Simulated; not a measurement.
## Geometry relaxation, with input and output: SbMo$_{7}$Te$_{16}$ (charge +1) (part 1 of 4)

- system: SbMo$_{7}$Te$_{16}$ (defect cell, 24 atoms in the cell, total charge +1)
- method: DFT PBE, scalar-relativistic, plane waves, PAW, no spin polarisation

The structure derives from a Materials Project entry. It belongs to a series of runs on one base structure; here: Sb on a Mo site (c), charge +1, atoms relaxed at the host's cell. Figures and captions count atoms from 1; the log counts them from 0 in places.

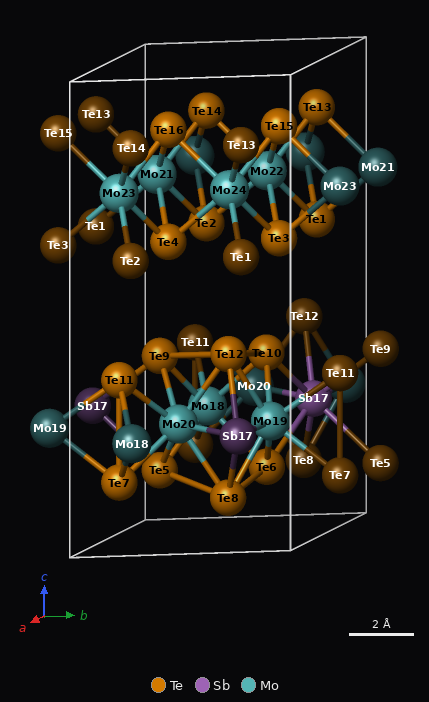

Fig. 1: The starting structure (ball-and-stick view of the cell of the calculation, seen slightly off an axis; neighbours outside the cell are drawn fainter; atoms are numbered from 1 in the order of the input). An atom can appear more than once, as a periodic image.

The input:
```yaml
crystal:
  lattice:
    - [-3.5566633055, -6.1603215506, 0.0]
    - [7.113326611, 1.0e-10, 0.0]
    - [0.0, 0.0, 15.3316115674]
  atoms:
    - { symbol: Te, position: [0.1645973082, 0.832459028, 0.6324445682] }
    - { symbol: Te, position: [0.1648956232, 0.3326049719, 0.6318470029] }
    - { symbol: Te, position: [0.6646028797, 0.8330238339, 0.6324133332] }
    - { symbol: Te, position: [0.6645871035, 0.331909582, 0.6324019261] }
    - { symbol: Te, position: [0.365581808, 0.190339623, 0.130628753] }
    - { symbol: Te, position: [0.3607872642, 0.673774077, 0.1303679587] }
    - { symbol: Te, position: [0.8377742939, 0.1689593675, 0.142678522] }
    - { symbol: Te, position: [0.7914461612, 0.6457517814, 0.0999193169] }
    - { symbol: Te, position: [0.3594039331, 0.1889079744, 0.3705241036] }
    - { symbol: Te, position: [0.3636485522, 0.6724089899, 0.3703892827] }
    - { symbol: Te, position: [0.8377905338, 0.1689859209, 0.3577108886] }
    - { symbol: Te, position: [0.7875692786, 0.6466444178, 0.4013166575] }
    - { symbol: Te, position: [0.1645940847, 0.8324567094, 0.8679358525] }
    - { symbol: Te, position: [0.1649012986, 0.3326063214, 0.8685352378] }
    - { symbol: Te, position: [0.6646034588, 0.8330183641, 0.8679665801] }
    - { symbol: Te, position: [0.6645875865, 0.3319117861, 0.867977655] }
    - { symbol: Sb, position: [0.0793943308, 0.7884699117, 0.249636901] }
    - { symbol: Mo, position: [0.1975401123, 0.3488389841, 0.2501936846] }
    - { symbol: Mo, position: [0.6864639329, 0.8013168108, 0.250194202] }
    - { symbol: Mo, position: [0.6865498557, 0.385426934, 0.2501865583] }
    - { symbol: Mo, position: [0.3309794816, 0.1661883288, 0.7501887724] }
    - { symbol: Mo, position: [0.3309769783, 0.6651098347, 0.7501898479] }
    - { symbol: Mo, position: [0.8323984578, 0.166383979, 0.7501911275] }
    - { symbol: Mo, position: [0.8308053277, 0.6655552884, 0.750188314] }
  host:
    lattice:
      - [3.5566633055, 0.0, 0.0]
      - [-1.7783316528, 3.0801607753, 0.0]
      - [0.0, 0.0, 15.3316115674]
    atoms:
      - { symbol: Te, position: [0.3333333333, 0.6666666667, 0.6320701791] }
      - { symbol: Te, position: [0.6666666667, 0.3333333333, 0.1320701791] }
      - { symbol: Te, position: [0.6666666667, 0.3333333333, 0.3679298209] }
      - { symbol: Te, position: [0.3333333333, 0.6666666667, 0.8679298209] }
      - { symbol: Mo, position: [0.3333333333, 0.6666666667, 0.25] }
      - { symbol: Mo, position: [0.6666666667, 0.3333333333, 0.75] }
total_charge: 1
basis:
  ecutwfc: 420
  xc_grid: 2
kpoints:
  mp_grid: { grid: [2, 2, 2], shift: [0.0, 0.0, 0.0] }
hamiltonian:
  xc: pbe
scf:
  occupations: { method: gaussian, width: 0.01 }
output:
  forces: true
  stress: false
  eigenvalues: true
  charged_corrections:
    defect_position: [0.16666667, 0.83333333, 0.25]
    epsilon: [[19.933, 0.0, 0.0], [0.0, 19.933, 0.0], [0.0, 0.0, 6.4737]]
  write_density: true
  write_potential: true
  elf: true
  volumetric_format: npy
relax:
  adjacent_minimum: "off"
  f_tol: 0.025
  max_steps: 45
```

Launched with:
```bash
dft run input.yaml --threads 4 --pin off --max-ram 10240MiB --backend cpu --events-out ev --progress --plain --runs-dir out
```

The program's output:
```
Engine: dft, aarch64-unknown-linux-gnu
Pseudopotentials: kind: paw
Pseudopotential: Te, paw, valence charge 16, recommended cutoff 420 eV (normal), Te.paw
Pseudopotential: Sb, paw, valence charge 15, recommended cutoff 420 eV (normal), Sb.paw
Pseudopotential: Mo, paw, valence charge 14, recommended cutoff 420 eV (normal), Mo.paw
Functional definition: PBE
  parameter kappa = 0.804
  parameter beta = 0.06672455060314922
  exchange = pbe_x(kappa = kappa, mu = beta*pi^2/3)
  correlation = pbe_c(beta = beta)
Crystal: 24 atoms, lattice volume = 671.837 Å³
Basis set: ecut = 420 eV, 13065 PW (Γ), exchange–correlation on 96×96×216 points (8 copies of the dense FFT grid, shifted against one another)
Bands: 221, of which v1, the nominal top of the filled ones, is band 184 counted from 1 (183 counted from 0)
Symmetry: 1 space group operations
Space group: P1 (ITA 1), of the structure as read, at distance tolerance 8.8e-5 Å
k-points: 8
Non-local potential: Te, projectors of the file, l = 0: 2, l = 1: 2, l = 2: 2, l = 3: 2
Non-local potential: Sb, projectors of the file, l = 0: 2, l = 1: 2, l = 2: 2, l = 3: 2
Non-local potential: Mo, projectors of the file, l = 0: 3, l = 1: 2, l = 2: 2, l = 3: 1
PAW form: soft (Blöchl's): semilocal exchange-correlation on the pseudo side does not see the compensation charge
PAW one-centre angular grid: Te, 590 points (default); XC on 64 Gauss nodes
PAW one-centre angular grid: Sb, 590 points (default); XC on 64 Gauss nodes
PAW one-centre angular grid: Mo, 590 points (default); XC on 64 Gauss nodes
Initial density: superposition of atomic densities (neutral atoms scaled as one to the charged cell's electrons: chi_scale 0, normalization atom), corrected by the library's trained network
Initial wavefunctions: pseudopotential atomic-orbital guess
Functional: x = pbe(κ = 0.804, μ = 0.2195149727645171), c = pbe(β = 0.06672455060314922)
SCF iter   1: F=—  HF=-152871.141815 eV  |F-HF|=—  |Δ(HF+E_count)|=         —  Δρ=1.22e-2  dr2=3.89e0  ethr=1.77e-3  ⟨swp⟩=6.1  Hψ=6320  notcnv=0  defer=45
preconditioner: auto → Resta (q_TF=auto, 2.468 Å⁻¹)  ε∞=6.7  [insulator: Δε(μ)=0.109 eV  Ē_g=7.131 eV  σ=0.010 eV  W_gap=1.00  n_scr=174 (ndim 8)  ℏωp=17.1 eV  f_vac=0.094  D(μ)=0.00/eV (n_scr^D=0)  ε∞_Penn≈6.7]
SCF iter   2: F=—  HF=-152870.698757 eV  |F-HF|=—  |Δ(HF+E_count)|=   4.43e-1  Δρ=7.35e-3  dr2=1.09e0  ethr=1.06e-3  ⟨swp⟩=2.0  Hψ=2137  notcnv=0  defer=255
SCF iter   3: F=—  HF=-152870.562172 eV  |F-HF|=—  |Δ(HF+E_count)|=   1.37e-1  Δρ=3.74e-3  dr2=4.65e-1  ethr=2.96e-4  ⟨swp⟩=2.1  Hψ=1973  notcnv=0  defer=255
SCF iter   4: F=—  HF=-152870.505406 eV  |F-HF|=—  |Δ(HF+E_count)|=   5.68e-2  Δρ=4.34e-3  dr2=4.59e-1  ethr=1.26e-4  ⟨swp⟩=2.2  Hψ=2051  notcnv=0  defer=254
SCF iter   5: F=—  HF=-152870.474605 eV  |F-HF|=—  |Δ(HF+E_count)|=   3.08e-2  Δρ=2.17e-3  dr2=3.32e-1  ethr=1.25e-4  ⟨swp⟩=2.5  Hψ=2032  notcnv=0  defer=249
SCF iter   6: F=—  HF=-152870.470650 eV  |F-HF|=—  |Δ(HF+E_count)|=   3.95e-3  Δρ=1.06e-3  dr2=4.94e-2  ethr=9.01e-5  ⟨swp⟩=1.5  Hψ=1556  notcnv=0  defer=249
SCF iter   7: F=—  HF=-152870.469086 eV  |F-HF|=—  |Δ(HF+E_count)|=   1.56e-3  Δρ=5.45e-4  dr2=2.65e-2  ethr=1.34e-5  ⟨swp⟩=2.1  Hψ=1971  notcnv=0  defer=251
SCF iter   8: F=—  HF=-152870.467132 eV  |F-HF|=—  |Δ(HF+E_count)|=   1.95e-3  Δρ=3.17e-4  dr2=9.11e-3  ethr=7.21e-6  ⟨swp⟩=1.8  Hψ=1523  notcnv=0  defer=252
SCF iter   9: F=—  HF=-152870.467601 eV  |F-HF|=—  |Δ(HF+E_count)|=   4.68e-4  Δρ=3.96e-4  dr2=4.68e-3  ethr=2.48e-6  ⟨swp⟩=1.4  Hψ=1745  notcnv=0  defer=252
SCF iter  10: F=—  HF=-152870.467471 eV  |F-HF|=—  |Δ(HF+E_count)|=   1.29e-4  Δρ=1.74e-4  dr2=2.37e-3  ethr=1.27e-6  ⟨swp⟩=2.0  Hψ=1738  notcnv=0  defer=252
SCF iter  11: F=—  HF=-152870.467401 eV  |F-HF|=—  |Δ(HF+E_count)|=   7.06e-5  Δρ=8.65e-5  dr2=2.19e-4  ethr=6.43e-7  ⟨swp⟩=1.1  Hψ=1515  notcnv=0  defer=252
SCF iter  12: F=—  HF=-152870.467410 eV  |F-HF|=—  |Δ(HF+E_count)|=   8.80e-6  Δρ=5.20e-5  dr2=9.80e-5  ethr=5.94e-8  ⟨swp⟩=2.0  Hψ=1841  notcnv=0  defer=252
SCF iter  13: F=-152870.467411 eV  HF=-152870.467413 eV  |F-HF|=1.48e-6  |Δ(HF+E_count)|=   3.24e-6  Δρ=2.03e-5  dr2=5.30e-6  ethr=4.25e-9  ⟨swp⟩=16.5  Hψ=15070  notcnv=0
SCF 1 converged in 13 iterations: F = -152870.467411 eV  dr2 = 5.30e-6
  greatest PAW one-centre occupation: 0.998 electrons in one spin orbital (limit 2), on the Mo atom at site 17 (counted from 0), in its partial waves of l = 0
relax step   1: F+E_penalty+E_count = -152870.46741140 eV  Δ(F+E_penalty+E_count) = +0.000e0 eV  max|allowed force component| = 5.220e-1 eV/Å  Δτ_max = 0.0000 Å  (13 SCF iters, dr2 threshold 1.56e-5 eV, accepted)
Initial density: handed on by an earlier stage of this run
Initial wavefunctions: those handed on with the density
iter 1 solved again at ethr=5.88e-5 eV; its pass at ethr=3.10e-3 eV (dr2=2.16e-1 eV) is discarded
SCF iter   1: F=—  HF=-152870.482882 eV  |F-HF|=—  |Δ(HF+E_count)|=         —  Δρ=4.34e-3  dr2=2.14e-1  ethr=5.88e-5  ⟨swp⟩=2.2  Hψ=5814  notcnv=0  defer=232
preconditioner: auto → LDOS  [insulator: Δε(μ)=0.012 eV  Ē_g=7.123 eV  σ=0.010 eV  W_gap=0.54  n_scr=174 (ndim 8)  ℏωp=17.1 eV  f_vac=0.093  D(μ)=44.32/eV (n_scr^D=460)  ε∞_Penn≈6.7  β→1.0]
SCF iter   2: F=—  HF=-152870.470723 eV  |F-HF|=—  |Δ(HF+E_count)|=   1.22e-2  Δρ=2.91e-3  dr2=1.05e-1  ethr=5.82e-5  ⟨swp⟩=3.2  Hψ=3079  notcnv=0  defer=232
SCF iter   3: F=—  HF=-152870.471425 eV  |F-HF|=—  |Δ(HF+E_count)|=   7.02e-4  Δρ=3.04e-3  dr2=2.01e-1  ethr=2.84e-5  ⟨swp⟩=3.4  Hψ=3032  notcnv=0  defer=241
SCF iter   4: F=—  HF=-152870.457884 eV  |F-HF|=—  |Δ(HF+E_count)|=   1.35e-2  Δρ=1.17e-3  dr2=3.08e-2  ethr=2.84e-5  ⟨swp⟩=2.2  Hψ=1974  notcnv=0  defer=244
SCF iter   5: F=—  HF=-152870.456355 eV  |F-HF|=—  |Δ(HF+E_count)|=   1.53e-3  Δρ=6.81e-4  dr2=1.05e-2  ethr=8.38e-6  ⟨swp⟩=2.1  Hψ=1728  notcnv=0  defer=252
SCF iter   6: F=—  HF=-152870.456599 eV  |F-HF|=—  |Δ(HF+E_count)|=   2.44e-4  Δρ=5.33e-4  dr2=6.42e-3  ethr=2.86e-6  ⟨swp⟩=1.5  Hψ=1794  notcnv=0  defer=252
SCF iter   7: F=—  HF=-152870.456184 eV  |F-HF|=—  |Δ(HF+E_count)|=   4.15e-4  Δρ=2.81e-4  dr2=1.98e-3  ethr=1.74e-6  ⟨swp⟩=2.0  Hψ=1906  notcnv=0  defer=252
SCF iter   8: F=—  HF=-152870.456107 eV  |F-HF|=—  |Δ(HF+E_count)|=   7.72e-5  Δρ=1.97e-4  dr2=1.13e-3  ethr=5.39e-7  ⟨swp⟩=2.0  Hψ=1758  notcnv=0  defer=252
SCF iter   9: F=—  HF=-152870.456047 eV  |F-HF|=—  |Δ(HF+E_count)|=   5.97e-5  Δρ=1.44e-4  dr2=6.01e-4  ethr=3.06e-7  ⟨swp⟩=2.0  Hψ=1819  notcnv=0  defer=252
SCF iter  10: F=—  HF=-152870.455994 eV  |F-HF|=—  |Δ(HF+E_count)|=   5.28e-5  Δρ=8.83e-5  dr2=2.30e-4  ethr=1.63e-7  ⟨swp⟩=2.0  Hψ=1861  notcnv=0  defer=252
SCF iter  11: F=—  HF=-152870.455975 eV  |F-HF|=—  |Δ(HF+E_count)|=   1.86e-5  Δρ=4.97e-5  dr2=6.04e-5  ethr=6.26e-8  ⟨swp⟩=1.9  Hψ=1907  notcnv=0  defer=256
SCF iter  12: F=—  HF=-152870.455972 eV  |F-HF|=—  |Δ(HF+E_count)|=   3.17e-6  Δρ=3.32e-5  dr2=2.47e-5  ethr=1.64e-8  ⟨swp⟩=2.0  Hψ=1997  notcnv=0  defer=256
SCF iter  13: F=-152870.455962 eV  HF=-152870.455972 eV  |F-HF|=9.83e-6  |Δ(HF+E_count)|=   6.01e-7  Δρ=2.23e-5  dr2=1.16e-5  ethr=4.63e-9  ⟨swp⟩=17.8  Hψ=15313  notcnv=0
SCF 2 converged in 13 iterations: F = -152870.455962 eV  dr2 = 1.16e-5
[... from here on the iterations of each SCF are left out, up to the last one ...]
relax step   2: F+E_penalty+E_count = -152870.45596183 eV  Δ(F+E_penalty+E_count) = +1.145e-2 eV  max|allowed force component| = 4.366e-1 eV/Å  Δτ_max = 0.1923 Å  (13 SCF iters, dr2 threshold 1.70e-5 eV, rejected (line search))
preconditioner: auto → LDOS  [insulator: Δε(μ)=0.024 eV  Ē_g=7.139 eV  σ=0.010 eV  W_gap=0.64  n_scr=174 (ndim 8)  ℏωp=17.1 eV  f_vac=0.097  D(μ)=42.01/eV (n_scr^D=412)  ε∞_Penn≈6.7  β→1.0]
SCF 3 converged in 16 iterations: F = -152870.553011 eV  dr2 = 7.98e-8
relax step   3: F+E_penalty+E_count = -152870.55301059 eV  Δ(F+E_penalty+E_count) = -8.560e-2 eV  max|allowed force component| = 9.284e-2 eV/Å  Δτ_max = 0.0937 Å  (16 SCF iters, accepted)
preconditioner: auto → LDOS  [insulator: Δε(μ)=0.013 eV  Ē_g=7.140 eV  σ=0.010 eV  W_gap=0.52  n_scr=174 (ndim 8)  ℏωp=17.1 eV  f_vac=0.097  D(μ)=43.25/eV (n_scr^D=448)  ε∞_Penn≈6.7  β→1.0]
SCF 4 converged in 13 iterations: F = -152870.556427 eV  dr2 = 5.61e-8
relax step   4: F+E_penalty+E_count = -152870.55642743 eV  Δ(F+E_penalty+E_count) = -3.417e-3 eV  max|allowed force component| = 6.693e-2 eV/Å  Δτ_max = 0.0227 Å  (13 SCF iters, accepted)
preconditioner: auto → LDOS  [metal: Δε(μ)=0.001 eV  Ē_g=7.138 eV  σ=0.010 eV  W_gap=0.05  n_scr=174 (ndim 8)  ℏωp=17.1 eV  f_vac=0.097  D(μ)=48.19/eV (n_scr^D=502)  β→1.0]
SCF 5 converged in 16 iterations: F = -152870.558420 eV  dr2 = 3.80e-8
relax step   5: F+E_penalty+E_count = -152870.55842001 eV  Δ(F+E_penalty+E_count) = -1.993e-3 eV  max|allowed force component| = 5.104e-2 eV/Å  Δτ_max = 0.0202 Å  (16 SCF iters, accepted)
preconditioner: auto → LDOS  [metal: Δε(μ)=0.004 eV  Ē_g=7.137 eV  σ=0.010 eV  W_gap=0.24  n_scr=174 (ndim 8)  ℏωp=17.1 eV  f_vac=0.096  D(μ)=58.42/eV (n_scr^D=732)  β→1.0]
SCF 6 converged in 13 iterations: F = -152870.558169 eV  dr2 = 1.18e-6
relax step   6: F+E_penalty+E_count = -152870.55816861 eV  Δ(F+E_penalty+E_count) = +2.514e-4 eV  max|allowed force component| = 5.048e-2 eV/Å  Δτ_max = 0.0307 Å  (13 SCF iters, dr2 threshold 1.35e-6 eV, rejected (line search))
preconditioner: auto → LDOS  [metal: Δε(μ)=0.010 eV  Ē_g=7.138 eV  σ=0.010 eV  W_gap=0.42  n_scr=174 (ndim 8)  ℏωp=17.1 eV  f_vac=0.096  D(μ)=50.50/eV (n_scr^D=562)  β→1.0]
SCF 7 converged in 17 iterations: F = -152870.558273 eV  dr2 = 4.21e-8
relax step   7: F+E_penalty+E_count = -152870.55827308 eV  Δ(F+E_penalty+E_count) = +1.469e-4 eV  max|allowed force component| = 3.952e-2 eV/Å  Δτ_max = 0.0125 Å  (17 SCF iters, rejected (line search))
SCF iter   1: F=—  HF=-152870.558948 eV  |F-HF|=—  |Δ(HF+E_count)|=         —  Δρ=4.81e-4  dr2=1.95e-3  ethr=4.04e-6  ⟨swp⟩=3.0  Hψ=2809  notcnv=0  defer=239
preconditioner: auto → LDOS  [metal: Δε(μ)=0.001 eV  Ē_g=7.137 eV  σ=0.010 eV  W_gap=0.05  n_scr=174 (ndim 8)  ℏωp=17.1 eV  f_vac=0.097  D(μ)=48.52/eV (n_scr^D=502)  β→1.0]
SCF iter   2: F=—  HF=-152870.558819 eV  |F-HF|=—  |Δ(HF+E_count)|=   1.29e-4  Δρ=2.58e-4  dr2=6.19e-4  ethr=5.31e-7  ⟨swp⟩=2.0  Hψ=2845  notcnv=0  defer=239
SCF iter   3: F=—  HF=-152870.558711 eV  |F-HF|=—  |Δ(HF+E_count)|=   1.09e-4  Δρ=1.23e-4  dr2=3.24e-4  ethr=1.68e-7  ⟨swp⟩=2.0  Hψ=2994  notcnv=0  defer=239
SCF iter   4: F=—  HF=-152870.558700 eV  |F-HF|=—  |Δ(HF+E_count)|=   1.06e-5  Δρ=7.06e-5  dr2=1.21e-4  ethr=8.81e-8  ⟨swp⟩=2.0  Hψ=2003  notcnv=0  defer=239
SCF iter   5: F=—  HF=-152870.558686 eV  |F-HF|=—  |Δ(HF+E_count)|=   1.41e-5  Δρ=4.31e-5  dr2=5.44e-5  ethr=3.28e-8  ⟨swp⟩=2.0  Hψ=1784  notcnv=0  defer=239
SCF iter   6: F=—  HF=-152870.559255 eV  |F-HF|=—  |Δ(HF+E_count)|=   5.69e-4  Δρ=2.80e-5  dr2=2.13e-5  ethr=1.48e-8  ⟨swp⟩=2.0  Hψ=1860  notcnv=0  defer=239
SCF iter   7: F=—  HF=-152870.559254 eV  |F-HF|=—  |Δ(HF+E_count)|=   1.71e-6  Δρ=1.68e-5  dr2=8.05e-6  ethr=5.79e-9  ⟨swp⟩=2.0  Hψ=1875  notcnv=0  defer=239
SCF iter   8: F=—  HF=-152870.559253 eV  |F-HF|=—  |Δ(HF+E_count)|=   3.20e-7  Δρ=1.32e-5  dr2=5.06e-6  ethr=2.19e-9  ⟨swp⟩=2.0  Hψ=1643  notcnv=0  defer=239
SCF iter   9: F=—  HF=-152870.559253 eV  |F-HF|=—  |Δ(HF+E_count)|=   1.58e-7  Δρ=1.20e-5  dr2=4.19e-6  ethr=1.38e-9  ⟨swp⟩=2.0  Hψ=1849  notcnv=0  defer=239
SCF iter  10: F=—  HF=-152870.559253 eV  |F-HF|=—  |Δ(HF+E_count)|=   2.81e-7  Δρ=8.71e-6  dr2=2.23e-6  ethr=1.14e-9  ⟨swp⟩=2.0  Hψ=1849  notcnv=0  defer=239
SCF iter  11: F=—  HF=-152870.559253 eV  |F-HF|=—  |Δ(HF+E_count)|=   2.63e-7  Δρ=5.58e-6  dr2=6.59e-7  ethr=6.05e-10  ⟨swp⟩=2.0  Hψ=1864  notcnv=0  defer=239
SCF iter  12: F=—  HF=-152870.559253 eV  |F-HF|=—  |Δ(HF+E_count)|=   4.21e-8  Δρ=2.60e-6  dr2=1.29e-7  ethr=1.79e-10  ⟨swp⟩=2.0  Hψ=1960  notcnv=0  defer=239
SCF iter  13: F=-152870.559253 eV  HF=-152870.559253 eV  |F-HF|=3.24e-8  |Δ(HF+E_count)|=   7.39e-9  Δρ=1.57e-6  dr2=4.26e-8  ethr=2.72e-11  ⟨swp⟩=14.9  Hψ=11144  notcnv=0
SCF 8 converged in 13 iterations: F = -152870.559253 eV  dr2 = 4.26e-8
relax step   8: F+E_penalty+E_count = -152870.55925257 eV  Δ(F+E_penalty+E_count) = -8.326e-4 eV  max|allowed force component| = 1.632e-2 eV/Å  Δτ_max = 0.0062 Å  (13 SCF iters, accepted)
```

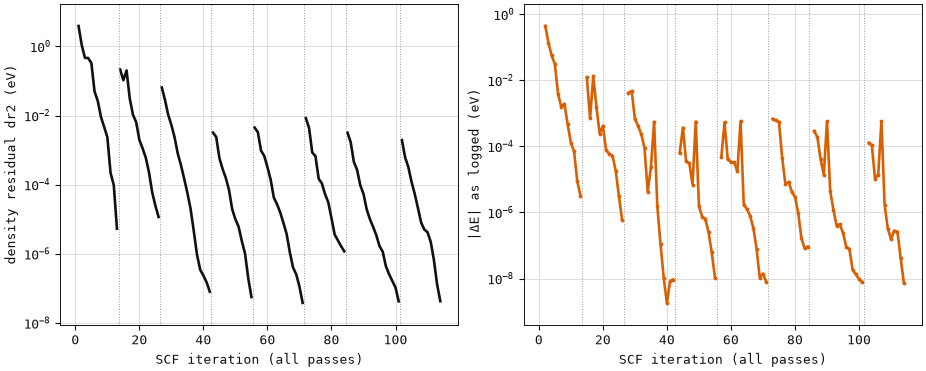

Fig. 2: Convergence of the self-consistent field: density residual dr2 and size of the energy change against the SCF iteration. The dotted lines part the SCF passes of the relaxation: geometry steps, rejected trials and re-solves on a re-selected basis. The 8 passes take 13 to 17 iterations each, 114 in all.

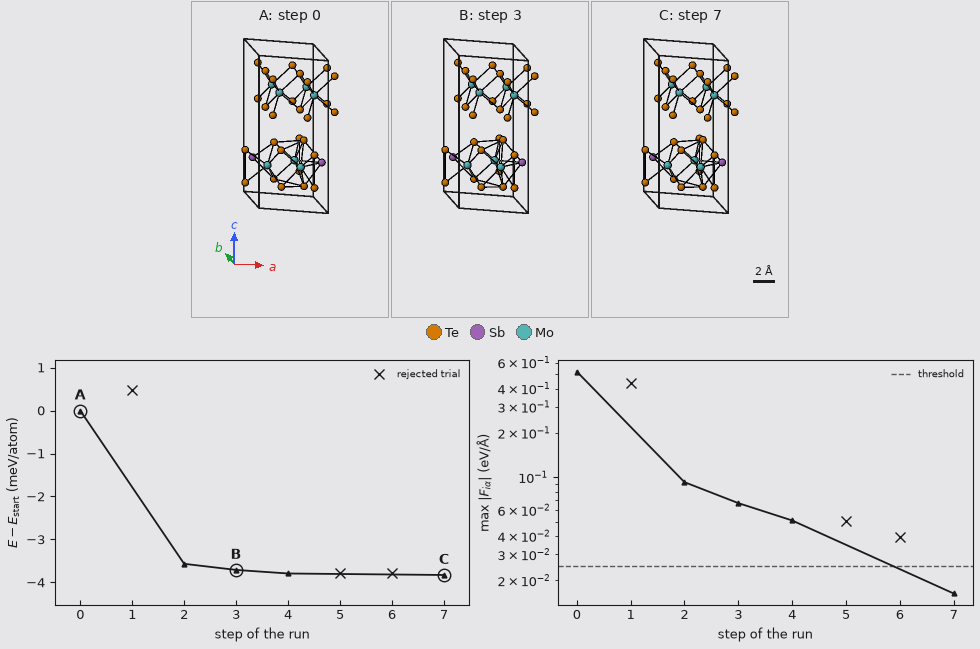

Fig. 3: Frames of the relaxation (ball-and-stick view of the cell of the calculation, with bonded neighbours outside it, seen slightly off an axis) above the curves, on which the letters mark them (the first geometry is step 0 here and step 1 in the log).

The PBE relaxation behind this (24 atoms in its input) took 4.1 min (wall time) on 4 threads of Arm Neoverse V2, with a peak memory of 3.2 GiB. The machine was shared with other jobs. The program was a development build.
